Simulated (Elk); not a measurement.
## Magnetic state of TiClO from several starts

Wanted: the moments of TiClO and the energy of each order that was tried.

Main program and level: Elk 11.2.3 (patched build); PBE with U = 3.00 eV on Ti d; all-electron APW+lo, Dirac cores, scalar-relativistic bands.

The database entry behind the starting cell differs from later determinations by our own check (old inner coordinates), so it need not match the best structure at ambient conditions.

### Step 1. The structure

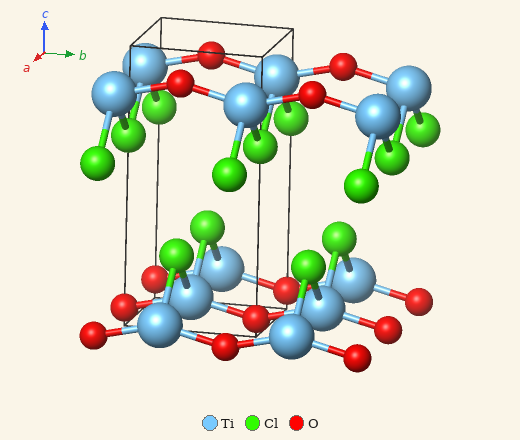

The starting structure, seen slightly off an axis (titanium blue, chlorine green, oxygen red). 2×2×1 cells are drawn. Some periodic images of atoms are drawn too.

### Step 2. Run 1 (ferro ++)

Parallel moments need no larger cell; this start tests for a ferromagnetic state only. A Hubbard U of customary size acts on the open shell; it was not fitted to this crystal.

The last three numbers of an atom's line are a seed field in its sphere. It points against the wanted moment and shrinks by the factor reducebf each loop.

File elk.in:

```
tasks
  0

xctype
  20

rgkmax
  7.0

nempty
  8

swidth
  0.001837

reducebf
  0.6

epsengy
  1e-05

maxscl
  100

lmaxi
  3

lmaxo
  10

lmaxapw
  10

spinpol
  .true.

sppath
  './'

avec
  6.38727430124 0.00000000000 0.00000000000
  0.00000000000 7.16206201233 0.00000000000
  0.00000000000 0.00000000000 15.17450078074

atoms
  3
  'Ti.in'
  2
  0.0000000000 0.5000000000 0.1220000000   0.000000 0.000000 -0.100000
  0.5000000000 0.0000000000 0.8780000000   0.000000 0.000000 -0.100000
  'Cl.in'
  2
  0.5000000000 0.5000000000 0.3200000000   0.000000 0.000000 0.000000
  0.0000000000 0.0000000000 0.6800000000   0.000000 0.000000 0.000000
  'O.in'
  2
  0.5000000000 0.5000000000 0.9350000000   0.000000 0.000000 0.000000
  0.0000000000 0.0000000000 0.0650000000   0.000000 0.000000 0.000000

ngridk
  8 6 4

dft+u
  1 1
  1 2 0.110248 0.000000
```

Run with:

```console
$ OMP_NUM_THREADS=4 elk
```

Numbers of over 12 decimals in the logs are rounded to 6 here.

The program printed:

```text
Warning(init1): few empty states an atom for a second variation :    8.000000000
 they are its basis, with spin, DFT+U, afieldc (12 by default), in Hartree-Fock and RDMFT; 30 and more for pressures

--- INFO.OUT ---
┌─────────────────────────┐
│ Elk code version 11.2.3 │
└─────────────────────────┘

All units are atomic (Hartree, Bohr, etc.)

┌─────────────────────────────────────────────────┐
│ Ground-state run starting from atomic densities │
└─────────────────────────────────────────────────┘

Lattice vectors :
   6.387274301       0.000000000       0.000000000
   0.000000000       7.162062012       0.000000000
   0.000000000       0.000000000       15.17450078

Reciprocal lattice vectors :
  0.9837036913       0.000000000       0.000000000
   0.000000000      0.8772871970       0.000000000
   0.000000000       0.000000000      0.4140620768

Unit cell volume      :    694.1735418
Brillouin zone volume :   0.3573317024

Muffin-tin inner radius fraction :   0.1000000000E-01

Nuclei treated as point charges

Species : 1 (Ti)
 parameters loaded from : Ti.in
 name : titanium
 nuclear charge    :   -22.00000000
 electronic charge :    22.00000000
 atomic mass :    87256.20317
 muffin-tin radius :    2.076576050
 number of radial points in muffin-tin :    993
 inner part over the whole radius :   0.9949150235E-02
 number on inner part of muffin-tin    :    696
 approximate nuclear radius :   0.6805665174E-04
 number of mesh points to nuclear radius :    328
 atomic positions (lattice), magnetic fields (Cartesian) :
  1 :   0.25000000  0.25000000  0.12200000    0.00000000  0.00000000 -0.10000000
  2 :  -0.25000000 -0.25000000 -0.12200000    0.00000000  0.00000000 -0.10000000

Species : 2 (Cl)
 parameters loaded from : Cl.in
 name : chlorine
 nuclear charge    :   -17.00000000
 electronic charge :    17.00000000
 atomic mass :    64626.86550
 muffin-tin radius :    2.200000000
 number of radial points in muffin-tin :    793
 inner part over the whole radius :   0.9992010025E-02
 number on inner part of muffin-tin    :    555
 approximate nuclear radius :   0.6305718926E-04
 number of mesh points to nuclear radius :    253
 atomic positions (lattice), magnetic fields (Cartesian) :
  1 :  -0.25000000  0.25000000  0.32000000    0.00000000  0.00000000  0.00000000
  2 :   0.25000000 -0.25000000 -0.32000000    0.00000000  0.00000000  0.00000000

Species : 3 (O)
 parameters loaded from : O.in
 name : oxygen
 nuclear charge    :   -8.000000000
 electronic charge :    8.000000000
 atomic mass :    29165.12205
 muffin-tin radius :    1.557432038
 number of radial points in muffin-tin :    593
 inner part over the whole radius :   0.9917619975E-02
 number on inner part of muffin-tin    :    406
 approximate nuclear radius :   0.5115538663E-04
 number of mesh points to nuclear radius :    175
 atomic positions (lattice), magnetic fields (Cartesian) :
  1 :  -0.25000000  0.25000000 -0.06500000    0.00000000  0.00000000  0.00000000
  2 :   0.25000000 -0.25000000  0.06500000    0.00000000  0.00000000  0.00000000

Total number of atoms per unit cell :    6
Total muffin-tin volume :    195.8698712
 ratio of muffin-tin to unit cell volume :   0.2821626861

Spin treatment :
 spin-polarised
 global magnetic field (Cartesian) :    0.000000000       0.000000000       0.000000000
 collinear magnetisation in z-direction

Number of Bravais lattice symmetries :    8
Number of crystal symmetries         :    8
Crystal has inversion symmetry
Real symmetric eigensolver will be used

k-point grid :      8     6     4
k-point offset :    0.000000000       0.000000000       0.000000000
k-point set is reduced with full crystal symmetry group
Total number of k-points :       60

Muffin-tin radius times maximum |G+k| :    7.000000000
 using average radius
Maximum |G+k| for APW functions       :    3.599583628
Maximum (1/2)|G+k|²                   :    6.478501148
Maximum |G| for potential and density :    12.00000000
Constant for pseudocharge density :    7
 order of it for each species :   14  14  14
 order of it for pair densities of each species (exact exchange by exxq0 0: 18) :   11  13   5
Radial integration step length :    1

G-vector grid sizes :     25    28    60
Number of G-vectors :    20271

Maximum angular momentum used for
 APW functions            :   10
 outer part of muffin-tin :   10
 inner part of muffin-tin :    3

Total nuclear charge    :   -94.00000000
Total core charge       :    44.00000000
Total valence charge    :    50.00000000
Total excess charge     :    0.000000000
Total electronic charge :    94.00000000

Effective Wigner radius, rₛ :    1.208047093

Number of empty states         :     48
Total number of valence states :    148
Total number of core states    :     44

Third-order local-orbitals added for an l without core states : T
Total number of local-orbitals :     62

Exchange-correlation functional :     20     0     0
 Perdew-Burke-Ernzerhof, Phys. Rev. Lett. 77, 3865 (1996)
 gradient requirement :    1
 generalised gradient approximation (GGA)

DFT+U calculation
 fully localised limit (FLL)
 see Phys. Rev. B 52, R5467 (1995)
 species : 1 (Ti), l = 2, U =   0.11024800, J =   0.00000000

Smearing type :    3
 Fermi-Dirac
Smearing width :   0.1837000000E-02
Effective electronic temperature (K) :    580.0787206

Mixing type :    3
 Broyden mixing, J. Phys. A: Math. Gen. 17, L317 (1984)

Kohn-Sham potential initialised from atomic data

┌──────────────────────────────┐
│ Self-consistent loop started │
└──────────────────────────────┘

┌─────────────────┐
│ Loop number : 1 │
└─────────────────┘

Energies :
 Fermi                       :     0.96024916487958E-01
 sum of occupied eigenvalues :     -1610.5848282906
 electron kinetic            :      2801.7049429015
 core electron kinetic       :      2593.1531001423
 Coulomb                     :     -5426.3451591116
 Coulomb potential           :     -4196.6616793761
 nuclear-nuclear             :     -362.28378576291
 electron-nuclear            :     -5941.7198855665
 Hartree                     :      877.65851221786
 Madelung                    :     -3328.0143194235
 xc potential                :     -215.56527670841
 xc effective B-field        :    -0.37215637724582E-01
 external B-field            :      0.000000
 exchange                    :     -154.47464033365
 correlation                 :     -3.787677
 DFT+U                       :     0.28851903003059E-01
 electron entropic           :    -0.82757002910697E-03
 total energy                :     -2782.8745093928
 (external B-field energy excluded from total)

Density of states at Fermi energy :    72.43474103
 (states/Hartree/unit cell)

[...]
Coulomb                     :     -5426.1223846894
 Coulomb potential           :     -4198.3700480696
 nuclear-nuclear             :     -362.28378576291
 electron-nuclear            :     -5939.5486945349
 Hartree                     :      875.71009560839
 Madelung                    :     -3326.9373606546
 xc potential                :     -217.00242456789
 xc effective B-field        :    -0.39117279232383E-01
 external B-field            :      0.000000
 exchange                    :     -154.44694193645
 correlation                 :     -3.785563
 DFT+U                       :     0.28384175650308E-01
 electron entropic           :    -0.61364990745615E-03
 total energy                :     -2779.2869436173
 (external B-field energy excluded from total)

Density of states at Fermi energy :    53.38972593
 (states/Hartree/unit cell)

Estimated indirect band gap :   0.8577095933E-03
 from k-point 55 to k-point 33
Estimated direct band gap   :   0.8343067211E-02
 at k-point 48

Charges :
 core                        :    44.00000000
 valence                     :    50.00000000
 interstitial                :    8.713528379
 muffin-tins (core leakage)
  species : 1 (Ti)
   atom 1                    :    19.26064253     ( -0.1890063395E-06)
   atom 2                    :    19.26064253     ( -0.1890063395E-06)
  species : 2 (Cl)
   atom 1                    :    15.74264707     (  0.1504230203E-04)
   atom 2                    :    15.74264707     (  0.1504230203E-04)
  species : 3 (O)
   atom 1                    :    7.639946209     ( -0.8629877302E-07)
   atom 2                    :    7.639946209     ( -0.8629877302E-07)
 total in muffin-tins        :    85.28647162
 total calculated charge     :    93.99996721
 total charge                :    94.00000000
 error                       :   0.3279002560E-04

Moments :
 interstitial                :   0.4899010559
 muffin-tins
  species : 1 (Ti)
   atom 1                    :   0.7485377868
   atom 2                    :   0.7485377868
  species : 2 (Cl)
   atom 1                    :   0.3859771852E-02
   atom 2                    :   0.3859771852E-02
  species : 3 (O)
   atom 1                    :   0.2649606159E-02
   atom 2                    :   0.2649606159E-02
 total in muffin-tins        :    1.510094330
 total moment                :    1.999995386

RMS change in Kohn-Sham potential (target) :    3.352149859     (  0.1000000000E-05)
Absolute change in total energy (target)   :    3.587565775     (  0.1000000000E-04)

[... loops 3 to 21 left out ...]

┌──────────────────┐
│ Loop number : 22 │
└──────────────────┘

Energies :
 Fermi                       :     0.199142
 sum of occupied eigenvalues :     -1599.1044907911
 electron kinetic            :      2802.6503235133
 core electron kinetic       :      2592.3929914705
 Coulomb                     :     -5426.0739932243
 Coulomb potential           :     -4197.2865681827
 nuclear-nuclear             :     -362.28378576291
 electron-nuclear            :     -5940.4349302786
 Hartree                     :      876.64472281723
 Madelung                    :     -3327.4307091329
 xc potential                :     -204.39643201571
 xc effective B-field        :    -0.71814102797480E-01
 external B-field            :      0.000000
 exchange                    :     -154.22444797856
 correlation                 :     -3.791254
 DFT+U                       :     0.76456842495552E-01
 electron entropic           :    -0.12913739927380E-06
 total energy                :     -2781.3629148612
 (external B-field energy excluded from total)

Density of states at Fermi energy :   0.3104831576E-02
 (states/Hartree/unit cell)

Estimated indirect band gap :   0.3951875965E-01
 from k-point 30 to k-point 41
Estimated direct band gap   :   0.4857810979E-01
 at k-point 43

Charges :
 core                        :    44.00000000
 valence                     :    50.00000000
 interstitial                :    9.008900585
 muffin-tins (core leakage)
  species : 1 (Ti)
   atom 1                    :    19.64783585     ( -0.1895888726E-06)
   atom 2                    :    19.64783585     ( -0.1895888726E-06)
  species : 2 (Cl)
   atom 1                    :    15.76863054     (  0.1530785957E-04)
   atom 2                    :    15.76863054     (  0.1530785957E-04)
  species : 3 (O)
   atom 1                    :    7.079083322     ( -0.8039986543E-07)
   atom 2                    :    7.079083322     ( -0.8039986543E-07)
 total in muffin-tins        :    84.99109942
 total calculated charge     :    93.99997814
 total charge                :    94.00000000
 error                       :   0.2185629535E-04

Moments :
 interstitial                :   0.3593517105
 muffin-tins
  species : 1 (Ti)
   atom 1                    :   0.8191141508
   atom 2                    :   0.8191141508
  species : 2 (Cl)
   atom 1                    :   0.1437402388E-01
   atom 2                    :   0.1437402388E-01
  species : 3 (O)
   atom 1                    :  -0.1315387665E-01
   atom 2                    :  -0.1315387665E-01
 total in muffin-tins        :    1.640668596
 total moment                :    2.000020307

RMS change in Kohn-Sham potential (target) :   0.2721816733E-06 (  0.1000000000E-05)
Absolute change in total energy (target)   :   0.9522961136E-05 (  0.1000000000E-04)

Convergence targets achieved

┌──────────────────┐
│ Loop number : 23 │
└──────────────────┘

Energies :
 Fermi                       :     0.199142
 sum of occupied eigenvalues :     -1599.1044945729
 electron kinetic            :      2802.6503179321
 core electron kinetic       :      2592.3929880291
 Coulomb                     :     -5426.0739929340
 Coulomb potential           :     -4197.2865600105
 nuclear-nuclear             :     -362.28378576291
 electron-nuclear            :     -5940.4349379124
 Hartree                     :      876.64473074135
 Madelung                    :     -3327.4307129287
 xc potential                :     -204.39643843287
 xc effective B-field        :    -0.71814081574918E-01
 external B-field            :      0.000000
 exchange                    :     -154.22444777002
 correlation                 :     -3.791254
 DFT+U                       :     0.76456847283711E-01
 electron entropic           :    -0.12913234290730E-06
 total energy                :     -2781.3629199642
 (external B-field energy excluded from total)

Density of states at Fermi energy :   0.3104697542E-02
 (states/Hartree/unit cell)

Estimated indirect band gap :   0.3951896501E-01
 from k-point 30 to k-point 41
Estimated direct band gap   :   0.4857810730E-01
 at k-point 43

Charges :
 core                        :    44.00000000
 valence                     :    50.00000000
 interstitial                :    9.008900899
 muffin-tins (core leakage)
  species : 1 (Ti)
   atom 1                    :    19.64783632     ( -0.1895880253E-06)
   atom 2                    :    19.64783632     ( -0.1895880253E-06)
  species : 2 (Cl)
   atom 1                    :    15.76863040     (  0.1530785993E-04)
   atom 2                    :    15.76863040     (  0.1530785993E-04)
  species : 3 (O)
   atom 1                    :    7.079082833     ( -0.8039988364E-07)
   atom 2                    :    7.079082833     ( -0.8039988364E-07)
 total in muffin-tins        :    84.99109910
 total calculated charge     :    93.99997814
 total charge                :    94.00000000
 error                       :   0.2185630291E-04

Moments :
 interstitial                :   0.3593518013
 muffin-tins
  species : 1 (Ti)
   atom 1                    :   0.8191137433
   atom 2                    :   0.8191137433
  species : 2 (Cl)
   atom 1                    :   0.1437431104E-01
   atom 2                    :   0.1437431104E-01
  species : 3 (O)
   atom 1                    :  -0.1315380176E-01
   atom 2                    :  -0.1315380176E-01
 total in muffin-tins        :    1.640668505
 total moment                :    2.000020307

┌──────────────────────────────┐
│ Self-consistent loop stopped │
└──────────────────────────────┘

Wrote STATE.OUT
```

Elapsed: 23 min, on 4 threads of Arm Neoverse V1, shared host; peak memory 0.72 GiB.

Spin moment in the muffin-tin sphere by atom:

| atom | spin moment in the muffin-tin sphere (μB) |
| --- | --- |
| Ti1 | 0.819 |
| Ti2 | 0.819 |
| Cl3 | 0.014 |
| Cl4 | 0.014 |
| O5 | -0.013 |
| O6 | -0.013 |

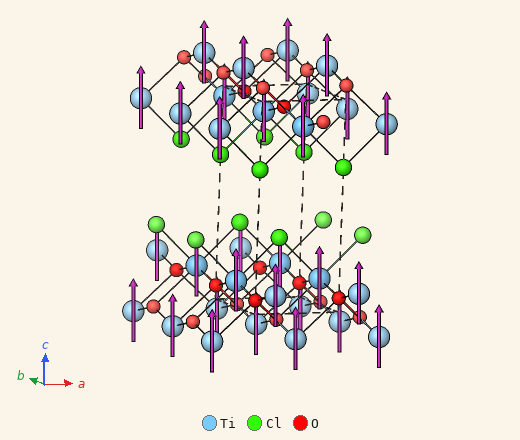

Spin moment in the muffin-tin sphere as arrows, the longest 0.819 μB. Up and down stand for the sign. Arrows give size and sign along the axis of quantisation, drawn up and down the page. 1×2×1 cells are drawn. Some periodic images of atoms are drawn too.

Numbers from this step:

| Item | Value |
| --- | --- |
| density of states at the Fermi level | 1.14e-4 states/eV/cell |
| moment between the spheres | 0.3594 μB |
| magnetization | 2.000 μB |
| final state | ferromagnetic |

After 23 cycles the largest moment stands at 0.819 μB.

(Part 1 of 2 ends here.)

[Logs and program files are shortened in this print: banners, set-up blocks, solver, clock and traceback lines can be left out without a mark of their own.]

[Logs are printed without paths, hosts, clocks, repeated set-up lines and the standing remarks that a program may print on its own settings, such as how far it seeks lower states.]

[Hosts, paths, dates, database ids (printed as entryN), source tags and the programs' standing remarks are cut or masked in the printed files.]

[Where a cell is said to come from a database of computed structures, the database is the Materials Project.]
